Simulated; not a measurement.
# Phonon branches of Rb

Rb, cubic, space group Im3̄m (No. 229); a = 5.555 Å. Frequencies computed with PBE from force constants that density-functional perturbation theory gave on 4 × 4 × 4 wavevectors (a plane-wave cutoff of 544 eV and 12 × 12 × 12 k-points). The density of states beside it is slightly smoothed.

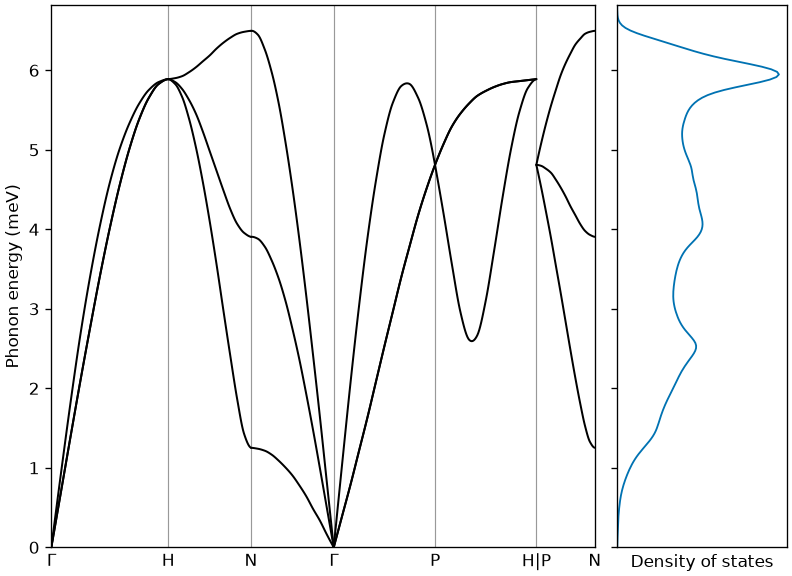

There is one atom in the primitive cell, so all three branches are acoustic. The density of states peaks near 6.0 meV; half of all modes lie below 4.2 meV. The slopes of the acoustic branches next to Γ give speeds of sound towards H of 1.1 km/s for the two transverse waves and 1.5 km/s for the longitudinal one. At 300 K the thermal energy kT corresponds to 25.9 meV; the harmonic heat capacity then reaches 100 % of the classical 3R per mole of atoms.

Run time: 8.9 min on 4 threads of Arm Neoverse N1, shared host (DFPT phonons and electron-phonon coupling, PBE, Rb, 1 atom, k-mesh 12×12×12, cutoff 544.2 eV, q-mesh 4×4×4).
